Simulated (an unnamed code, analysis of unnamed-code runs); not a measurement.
## Al2O3 (R-3c): V_O-V_O (F2 centre), q = 0

Aim: the structure, spin and electronic states of V_O-V_O (F2 centre) in Al2O3 (R-3c) with charge 0. The model is a cell of 80 host atoms with 2 O taken out.

Calculated with the unnamed code; plane-wave PAW DFT, LDA; relaxation and single points of a defect supercell.

### 1. Set-up

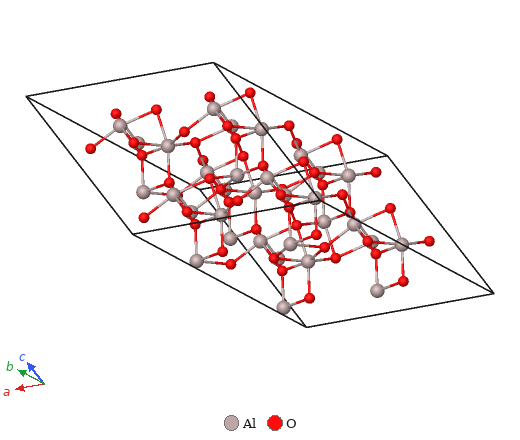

Start, viewed from a free direction; aluminium light grey, oxygen red. Some periodic images of atoms are drawn too.

The cell holds 78 atoms: 32 Al and 46 O. Its edges and angles: a = 10.183 Å, b = 10.183 Å, c = 10.183 Å, α = 55.3°, β = 55.3°, γ = 55.3°. It derives from Al2O3 (space group R-3c). Nearest the centre at fractional (0.451, 0.299, 0.875): Al12 at 1.50 Å, Al10 at 1.50 Å, O38 at 2.17 Å, Al51 at 2.29 Å, Al43 at 2.29 Å, O56 at 2.34 Å, O17 at 2.34 Å, O58 at 2.56 Å.

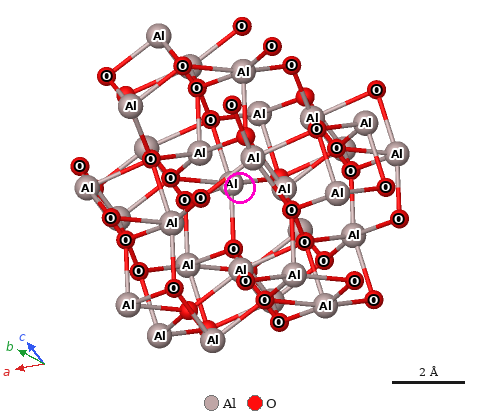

The atoms within 5 Å of the centre. A ring marks the centre wherever it is empty.

As a file:

```xyz
78
Lattice="4.7292 2.7304 8.5944 -4.7292 2.7304 8.5944 0.0000 -5.4609 8.5944" Properties=species:S:1:pos:R:3 pbc="T T T"
Al    0.0000    0.0000   10.9839
Al    0.0000    0.0000    4.5382
Al    0.0000    0.0000    8.3534
Al    0.0000    0.0000    1.9076
O    -0.9181    1.3652    7.5201
O    -0.7232   -1.4777    7.5201
O     1.6414    0.1125    7.5201
O     0.9181   -1.3652    5.3715
O    -1.6414   -0.1125    5.3715
Al    0.0000   -2.7304   15.2811
Al    0.0000   -2.7304    8.8354
Al    0.0000   -2.7304   12.6506
Al    0.0000   -2.7304    6.2048
O    -0.9181   -1.3652   11.8173
O     0.7232   -1.2527    9.6687
O    -0.7232   -4.2082   11.8173
O     1.6414   -2.6179   11.8173
O     0.9181   -4.0956    9.6687
O    -1.6414   -2.8430    9.6687
Al   -2.3646    1.3652   15.2811
Al   -2.3646    1.3652    8.8354
Al   -2.3646    1.3652   12.6506
Al   -2.3646    1.3652    6.2048
O    -3.2828    2.7304   11.8173
O    -1.6414    2.8430    9.6687
O    -3.0879   -0.1125   11.8173
O    -0.7232    1.4777   11.8173
O    -1.4465    0.0000    9.6687
O    -4.0060    1.2527    9.6687
Al   -2.3646   -1.3652   19.5783
Al   -2.3646   -1.3652   13.1325
Al   -2.3646   -1.3652   16.9478
Al   -2.3646   -1.3652   10.5020
O    -3.2828    0.0000   16.1145
O    -1.6414    0.1125   13.9659
O    -3.0879   -2.8430   16.1145
O    -0.7232   -1.2527   16.1145
O    -1.4465   -2.7304   13.9659
O    -4.0060   -1.4777   13.9659
Al    2.3646    1.3652   15.2811
Al    2.3646    1.3652    8.8354
Al    2.3646    1.3652   12.6506
Al    2.3646    1.3652    6.2048
O     1.4465    2.7304   11.8173
O     3.0879    2.8430    9.6687
O     1.6414   -0.1125   11.8173
O     4.0060    1.4777   11.8173
O     3.2828    0.0000    9.6687
O     0.7232    1.2527    9.6687
Al    2.3646   -1.3652   19.5783
Al    2.3646   -1.3652   13.1325
Al    2.3646   -1.3652   16.9478
Al    2.3646   -1.3652   10.5020
O     1.4465    0.0000   16.1145
O     3.0879    0.1125   13.9659
O     1.6414   -2.8430   16.1145
O     4.0060   -1.2527   16.1145
O     3.2828   -2.7304   13.9659
Al    0.0000    2.7304   19.5783
Al    0.0000    2.7304   13.1325
Al    0.0000    2.7304   16.9478
Al    0.0000    2.7304   10.5020
O    -0.9181    4.0956   16.1145
O     0.7232    4.2082   13.9659
O    -0.7232    1.2527   16.1145
O     1.6414    2.8430   16.1145
O     0.9181    1.3652   13.9659
O    -1.6414    2.6179   13.9659
Al    0.0000    0.0000   23.8755
Al    0.0000    0.0000   17.4297
Al    0.0000    0.0000   21.2450
Al    0.0000    0.0000   14.7992
O    -0.9181    1.3652   20.4117
O     0.7232    1.4777   18.2631
O    -0.7232   -1.4777   20.4117
O     1.6414    0.1125   20.4117
O     0.9181   -1.3652   18.2631
O    -1.6414   -0.1125   18.2631
```

The host's dielectric constants go in as inputs: (3.26, 3.26, 3.22) for the electrons alone, (9.13, 9.13, 11.02) with the ions, computed on the host (DFPT, PBEsol, on the LDA cell), and a cell off the functional's own equilibrium shifts the ionic part.

The cell's shortest repeat is 9.5 Å.

### 2. Geometry, LDA

Each atom starts 0.05 Å or so off its site in a random direction: a symmetric start keeps its symmetry, and would miss off-centre moves and Jahn–Teller distortions. Forces are taken at the zone centre alone.

File q0.relax_smeared/input.yaml:

```yaml
crystal:
  lattice:
    - [2.3646225, 1.36521545, 4.29719609]
    - [-2.3646225, 1.36521545, 4.29719609]
    - [0.0, -2.73043086, 4.2971961]
  atoms:
    - { symbol: Al, position: [0.85202445, 0.85202445, 0.85202445] }
    - { symbol: Al, position: [0.35202445, 0.35202445, 0.35202445] }
    - { symbol: Al, position: [0.64797555, 0.64797555, 0.64797555] }
    - { symbol: Al, position: [0.14797555, 0.14797555, 0.14797555] }
    - { symbol: O, position: [0.5558589, 0.9441411, 0.25] }
    - { symbol: O, position: [0.75, 0.4441411, 0.0558589] }
    - { symbol: O, position: [0.25, 0.5558589, 0.9441411] }
    - { symbol: O, position: [0.9441411, 0.25, 0.5558589] }
    - { symbol: O, position: [0.4441411, 0.0558589, 0.75] }
    - { symbol: O, position: [0.0558589, 0.75, 0.4441411] }
  supercell: [2, 2, 2]
  defects: [{ vacancy: 59 }, { vacancy: 5 }]
basis:
  ecutwfc: 420
  xc_grid: 2
hamiltonian:
  xc: lda
kpoints:
  mp_grid: { grid: [1, 1, 1] }
scf:
  occupations: { method: fermi_dirac, width: 0.01 }
  max_iter: 60
output:
  forces: true
  charged_corrections:
    epsilon: [3.26, 3.26, 3.22]
    static_epsilon: [9.13, 9.13, 11.02]
    defect_position: [0.451464, 0.298536, 0.875]
relax:
  f_tol: 0.01
  max_steps: 80
  random_displacement: { amplitude: 0.05, seed: 6576 }
checkpoint:
  write: "../q0.relax_smeared.run"
  compress: false
  write_wavefunctions: true
  write_every: 100000
```

Started as:

```
> dft run input.yaml --threads 4 --pin off --max-ram 14131MiB --backend cpu --events-out ev --progress --plain --runs-dir out
```

Numbers of over 12 decimals in the logs are rounded to 6 here.

Log:

```text
[... repeated set-up lines and file paths are left out, and long positions are rounded to six places ...]
Engine: dft, aarch64-unknown-linux-gnu
Pseudopotentials: kind: paw
Pseudopotential: Al, paw, valence charge 3, recommended cutoff 420 eV (normal), Al.paw
Pseudopotential: O, paw, valence charge 6, recommended cutoff 420 eV (normal), O.paw
Functional definition: SPW92
  exchange = slater_x
  correlation = pw_c
Crystal: 78 atoms, lattice volume = 665.870 Å³
Basis set: ecut = 420 eV, 12965 PW (Γ), exchange–correlation on 144×144×144 points (8 copies of the dense FFT grid, shifted against one another)
Bands: 264, of which v1, the nominal top of the filled ones, is band 186 counted from 1 (185 counted from 0)
Symmetry: 1 space group operations
k-points: 1
Non-local potential: Al, projectors of the file, l = 0: 2, l = 1: 2, l = 2: 1
Non-local potential: O, projectors of the file, l = 0: 2, l = 1: 2, l = 2: 1
PAW form: soft (Blöchl's): semilocal exchange-correlation on the pseudo side does not see the compensation charge
PAW frozen core: Al, regenerated for the run's functional, and the local potential with it (the file was generated under x = pbe(κ = 0.804, μ = 0.219515), c = pbe(β = 0.066725))
PAW frozen core: O, regenerated for the run's functional, and the local potential with it (the file was generated under x = pbe(κ = 0.804, μ = 0.219515), c = pbe(β = 0.066725))
PAW one-centre angular grid: Al, 110 points (default); XC on 64 Gauss nodes
PAW one-centre angular grid: O, 110 points (default); XC on 64 Gauss nodes
Initial density: superposition of atomic densities (neutral atoms: chi_scale 0, normalization atom), corrected by the library's trained network
Initial wavefunctions: pseudopotential atomic-orbital guess
Functional: x = slater, c = lda
SCF iter   1: F=—  HF=-42077.811430 eV  |F-HF|=—  |Δ(HF+E_count)|=         —  Δρ=1.73e-2  dr2=1.81e0  ethr=1.77e-3  ⟨swp⟩=6.0  Hψ=1169  notcnv=0  defer=64
preconditioner: auto → Resta (q_TF=auto, 2.476 Å⁻¹)  ε∞=3.6  [insulator: Δε(μ)=2.959 eV  Ē_g=17.127 eV  σ=0.010 eV  W_gap=1.00  n_scr=168 (ndim 8)  ℏωp=27.8 eV  f_vac=0.000  D(μ)=0.00/eV (n_scr^D=0)  ε∞_Penn≈3.6]
SCF iter   2: F=—  HF=-42077.264052 eV  |F-HF|=—  |Δ(HF+E_count)|=   5.47e-1  Δρ=4.23e-3  dr2=7.26e-2  ethr=4.87e-4  ⟨swp⟩=2.0  Hψ=424  notcnv=0  defer=74
SCF iter   3: F=—  HF=-42077.245241 eV  |F-HF|=—  |Δ(HF+E_count)|=   1.88e-2  Δρ=2.05e-3  dr2=2.06e-2  ethr=1.95e-5  ⟨swp⟩=4.0  Hψ=349  notcnv=0  defer=74
SCF iter   4: F=—  HF=-42077.237771 eV  |F-HF|=—  |Δ(HF+E_count)|=   7.47e-3  Δρ=4.57e-4  dr2=1.10e-3  ethr=5.53e-6  ⟨swp⟩=3.0  Hψ=296  notcnv=0  defer=74
SCF iter   5: F=—  HF=-42077.238107 eV  |F-HF|=—  |Δ(HF+E_count)|=   3.36e-4  Δρ=1.43e-4  dr2=1.07e-4  ethr=2.95e-7  ⟨swp⟩=2.0  Hψ=439  notcnv=0  defer=74
SCF iter   6: F=—  HF=-42077.238079 eV  |F-HF|=—  |Δ(HF+E_count)|=   2.71e-5  Δρ=3.53e-5  dr2=6.72e-6  ethr=2.88e-8  ⟨swp⟩=2.0  Hψ=305  notcnv=0  defer=74
SCF iter   7: F=-42077.238077 eV  HF=-42077.238078 eV  |F-HF|=1.07e-6  |Δ(HF+E_count)|=   1.23e-6  Δρ=1.61e-5  dr2=1.31e-6  ethr=6.72e-10  ⟨swp⟩=4.0  Hψ=755  notcnv=0
SCF 1 converged in 7 iterations: F = -42077.238077 eV  dr2 = 1.31e-6
  greatest PAW one-centre occupation: 0.858 electrons in one spin orbital (limit 2), on the O atom at site 55 (counted from 0), in its partial waves of l = 0
relax step   1: F+E_penalty+E_count = -42077.23807715 eV  Δ(F+E_penalty+E_count) = +0.000e0 eV  max|allowed force component| = 1.750e0 eV/Å  Δτ_max = 0.0000 Å  (7 SCF iters, dr2 threshold 2.50e-6 eV, accepted)
[... the SCF cycles and remarks between the steps are left out from here to the last step ...]
relax step   2: F+E_penalty+E_count = -42078.33575133 eV  Δ(F+E_penalty+E_count) = -1.098e0 eV  max|allowed force component| = 9.246e-1 eV/Å  Δτ_max = 0.0428 Å  (5 SCF iters, dr2 threshold 1.00e-4 eV, accepted)
relax step   3: F+E_penalty+E_count = -42079.10012937 eV  Δ(F+E_penalty+E_count) = -7.644e-1 eV  max|allowed force component| = 2.145e-1 eV/Å  Δτ_max = 0.0720 Å  (6 SCF iters, dr2 threshold 5.34e-5 eV, accepted)
relax step   4: F+E_penalty+E_count = -42079.10913698 eV  Δ(F+E_penalty+E_count) = -9.008e-3 eV  max|allowed force component| = 4.902e-2 eV/Å  Δτ_max = 0.0198 Å  (5 SCF iters, dr2 threshold 2.87e-6 eV, accepted)
relax step   5: F+E_penalty+E_count = -42079.10962224 eV  Δ(F+E_penalty+E_count) = -4.853e-4 eV  max|allowed force component| = 2.718e-2 eV/Å  Δτ_max = 0.0075 Å  (5 SCF iters, dr2 threshold 1.50e-7 eV, accepted)
SCF iter   1: F=—  HF=-42079.109240 eV  |F-HF|=—  |Δ(HF+E_count)|=         —  Δρ=1.06e-4  dr2=1.01e-4  ethr=2.93e-7  ⟨swp⟩=4.0  Hψ=619  notcnv=0  defer=74
SCF iter   2: F=—  HF=-42079.109195 eV  |F-HF|=—  |Δ(HF+E_count)|=   4.50e-5  Δρ=5.37e-5  dr2=2.31e-5  ethr=2.70e-8  ⟨swp⟩=2.0  Hψ=306  notcnv=0  defer=74
SCF iter   3: F=—  HF=-42079.109820 eV  |F-HF|=—  |Δ(HF+E_count)|=   6.25e-4  Δρ=2.20e-5  dr2=2.64e-6  ethr=6.20e-9  ⟨swp⟩=2.0  Hψ=330  notcnv=0  defer=74
SCF iter   4: F=—  HF=-42079.109820 eV  |F-HF|=—  |Δ(HF+E_count)|=   7.09e-7  Δρ=5.62e-6  dr2=1.83e-7  ethr=7.09e-10  ⟨swp⟩=2.0  Hψ=367  notcnv=0  defer=74
SCF iter   5: F=-42079.109820 eV  HF=-42079.109820 eV  |F-HF|=8.40e-9  |Δ(HF+E_count)|=   5.35e-8  Δρ=1.44e-6  dr2=1.13e-8  ethr=2.69e-11  ⟨swp⟩=4.0  Hψ=667  notcnv=0
SCF 6 converged in 5 iterations: F = -42079.109820 eV  dr2 = 1.13e-8
relax step   6: F+E_penalty+E_count = -42079.10981952 eV  Δ(F+E_penalty+E_count) = -1.973e-4 eV  max|allowed force component| = 4.702e-3 eV/Å  Δτ_max = 0.0030 Å  (5 SCF iters, accepted)
NSCF: frozen V_eff on 1 k-points
the band table was solved once a step of the walk had ended and its energy, with any forces and stress, was formed, with the checks that follow a solve (1273 applications of the Hamiltonian). They found nothing against the state; [...]
SCF converged after 5 iterations
Free energy (F): -42079.109820 eV
Harris-Foulkes:  -42079.109820 eV  (|F-HF|=8.40e-9)
Internal energy: -42079.109820 eV  (E = F + TS)
E sigma→0 (E₀):  -42079.109820 eV
Fermi energy:    11.916460 eV
--- Per-component energies (eV) ---
  E_band       = 425.603054
  E_kinetic    = 9075.735062
  E_local      = -15852.632698  (includes V_loc(G=0)·N_el)
  E_nonlocal   = 2614.562601
  E_hartree    = 5901.509048
  E_xc         = -4689.435778
  E_vxc        = -5351.646233  (∫ρ·V_xc dr)
  E_paw        = -20991.580032  (= ΣΔE_a)
  E_vpaw       = -1863.555965  (= ΣTr[D̂ρ^β])
  E_aug_tail   = 0.118971  (compensation charges beyond the density's cutoff)
  E_ewald      = -18143.628313
  E_core_change = 6.241317  (= ΣΔE_core)
  E_smearing   = -0.000000  (= −TS)
  E_closure    = 0.000000  (closes the sum)
  Σ components = -42079.109820   (vs F -42079.109820, Δ=0.00e0)
--- Forces (eV/Å), atoms counted from 1 ---
  atom   1  Al    -0.00036984     0.00160528    -0.00057368
  atom   2  Al     0.00152608     0.00007347     0.00111145
  [... 7 atoms left out ...]
  atom  10  Al    -0.00063908     0.00074021    -0.00073354
  [... 1 atom left out ...]
  atom  12  Al    -0.00075526    -0.00066430     0.00081009
  [... 4 atoms left out ...]
  atom  17  O      0.00087266    -0.00012366    -0.00102972
  [... 20 atoms left out ...]
  atom  38  O     -0.00470225    -0.00021844    -0.00003824
  [... 4 atoms left out ...]
  atom  43  Al    -0.00009770    -0.00090183    -0.00062436
  [... 7 atoms left out ...]
  atom  51  Al     0.00024110     0.00097755     0.00053766
  [... 4 atoms left out ...]
  atom  56  O      0.00098852     0.00000029     0.00103407
  [... 1 atom left out ...]
  atom  58  O     -0.00090549    -0.00011725    -0.00002906
  [... 13 atoms left out ...]
  atom  72  Al     0.00201506    -0.00039537    -0.00164660
  [... 6 atoms left out ...]
  max |Σ_I F_I| component: 9.97e-6 eV/Å
--- Band table (eV) ---
  k-point 0: bands = ["-11.6653", "-10.6672", "-10.6342", "-10.5235", [... 256 left out ...] "20.2842", "20.3619", "20.3781", "20.3860"]
--- Relaxed structure (6 steps of the walk, 6 accepted, 0 SCFs on fresh bases) ---
  F+E_penalty+E_count = -42079.10981952 eV   max|allowed force component| = 4.702e-3 eV/Å
  atoms:
    - { symbol: Al, position: [0.426343, 0.426790, 0.425679] }
    - { symbol: Al, position: [0.183263, 0.176981, 0.172543] }
    [... 7 atoms left out ...]
    - { symbol: Al, position: [0.426047, 0.426983, 0.924806] }
    [... 1 atom left out ...]
    - { symbol: Al, position: [0.323929, 0.324866, 0.824832] }
    [... 4 atoms left out ...]
    - { symbol: O, position: [0.471071, 0.126957, 0.778516] }
    [... 20 atoms left out ...]
    - { symbol: O, position: [0.223413, 0.527503, 0.874818] }
    [... 4 atoms left out ...]
    - { symbol: Al, position: [0.563472, 0.081573, 0.071710] }
    [... 7 atoms left out ...]
    - { symbol: Al, position: [0.669335, 0.187449, 0.677931] }
    [... 4 atoms left out ...]
    - { symbol: O, position: [0.623954, 0.279843, 0.971123] }
    [... 1 atom left out ...]
    - { symbol: O, position: [0.719916, 0.030998, 0.874819] }
    [... 13 atoms left out ...]
    - { symbol: Al, position: [0.573933, 0.567664, 0.577090] }
    [... 6 atoms left out ...]
```

Wall time 24 s (4 threads of Arm Neoverse V1, shared host); peak memory 0.84 GiB; 87 s of CPU time.

Step by step:

```tsv
step	energy less that of the first step (eV)	largest force component (eV/Å)
1	0.0000	1.7503
2	-1.0977	0.9246
3	-1.8621	0.2145
4	-1.8711	0.0490
5	-1.8715	0.0272
6	-1.8717	0.0047
```

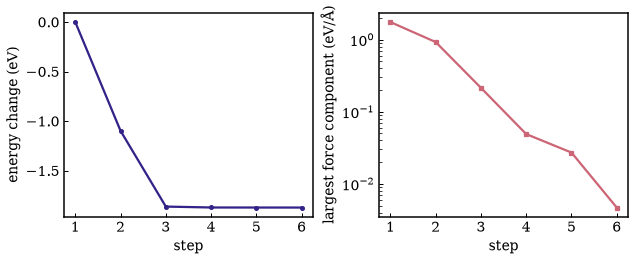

Energy and largest force along the relaxation.

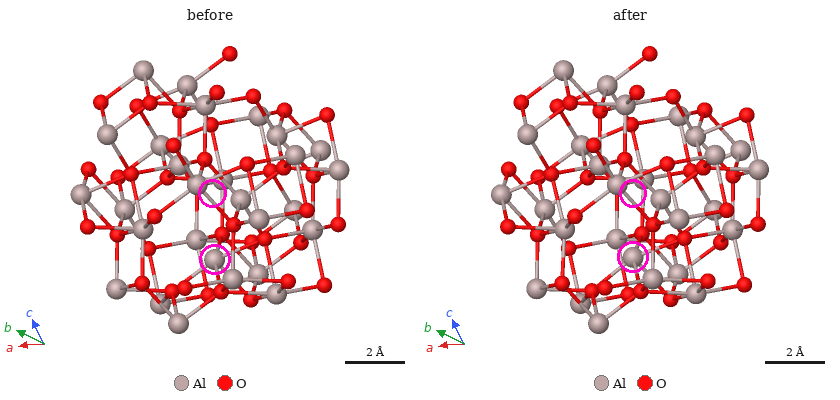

Before and after: the atoms that start within 5 Å of the centre. Al51, which moves most, is ringed if it is among them. A ring with no atom in it marks the empty centre.

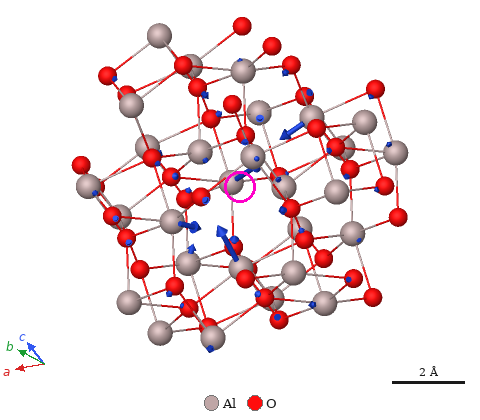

Displacements in the relaxation from the typed sites near the centre, exaggerated, the mean shift taken out; the longest in the cell stands for 0.10 Å. A ring marks the centre wherever it is empty.

The atoms that moved most (Å, from the sites as typed, ahead of the random displacement, the mean shift of all atoms taken out):

```tsv
atom	dx	dy	dz	length
Al51	-0.081	-0.001	0.051	0.096
Al43	-0.081	0.001	-0.051	0.095
Al2	0.035	0.038	0.035	0.062
Al72	0.035	-0.038	-0.034	0.062
Al69	-0.016	-0.014	0.002	0.021
Al71	-0.016	0.014	-0.002	0.021
O58	-0.020	0.000	0.000	0.020
O14	0.012	0.001	0.014	0.018
```

The largest force component ends at 0.0047 eV/Å, within the tolerance of 0.01 eV/Å. The energy fell by 1.87 eV, counted from the randomly displaced start.

The atoms nearest to the centre after the run:

```tsv
atom	distance (Å)
Al12	1.491
Al10	1.502
O38	2.161
Al51	2.212
Al43	2.212
O17	2.322
O56	2.333
O58	2.535
```

(Part 1 of 2 ends here.)

[Logs are printed without paths, hosts, clocks, repeated set-up lines and the standing remarks that a program may print on its own settings, such as how far it seeks lower states.]

[Hosts, paths, dates, database ids (printed as entryN), source tags and the programs' standing remarks are cut or masked in the printed files.]

[A defect's name tells the site on which it was built; relaxed atoms can leave that site.]

[For some hosts the program warned that the k-mesh of the response run may be too coarse for force constants and the static dielectric constant; such warnings are not shown here.]
